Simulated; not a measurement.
# Monte Carlo simulation of the spins in MnS

MnS, cubic, space group Fm3̄m (No. 225), a = 5.209 Å. Classical Heisenberg spins (512 of them), simulated by Monte Carlo with exchange couplings computed with PBEsol with a Hubbard term (U − J = 4.0 eV on Mn, a chosen value on which the result depends).

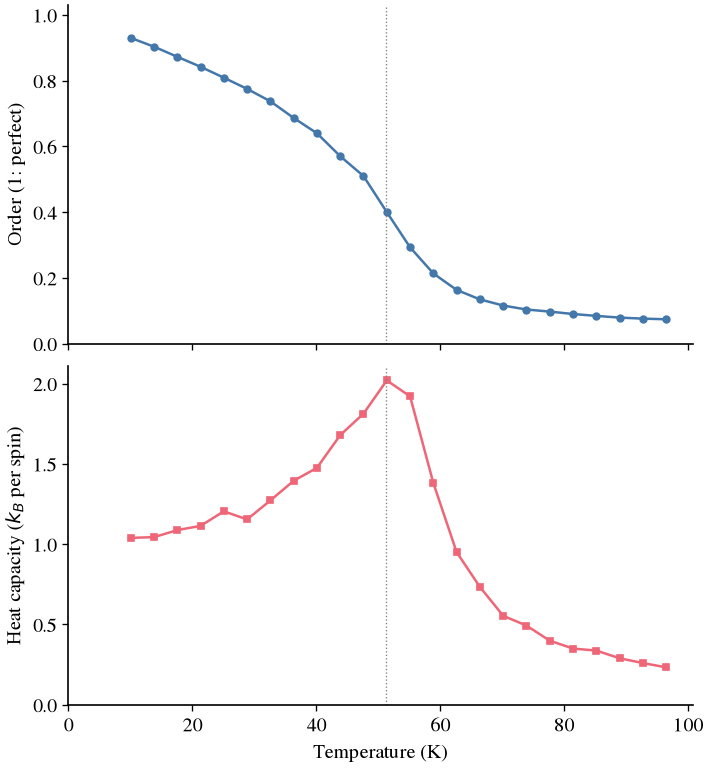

The heat capacity peaks near 51 K, where the antiferromagnetic order breaks down; the grid of temperatures makes this uncertain by some 4 K. Mean-field theory with the same couplings puts the transition at 83 K, about 60 % higher, because it leaves out the fluctuations of neighbouring spins. Couplings and temperature belong to the order that was computed; the real material may order differently. Above the peak a little order remains because the simulated piece of crystal is finite, and the scatter of the points is statistical. Towards low temperature the heat capacity tends to one k_B per spin, not to zero: the spins are classical vectors.

Run time: 3.6 min on 4 threads of Arm Neoverse V1, shared host (SCF, exchange couplings and bands, from a saved state, PBEsol+U, spin-polarised, MnS, 4 atoms, k-mesh 10×10×5, cutoff 420 eV). The earlier runs whose files it reads are not counted.
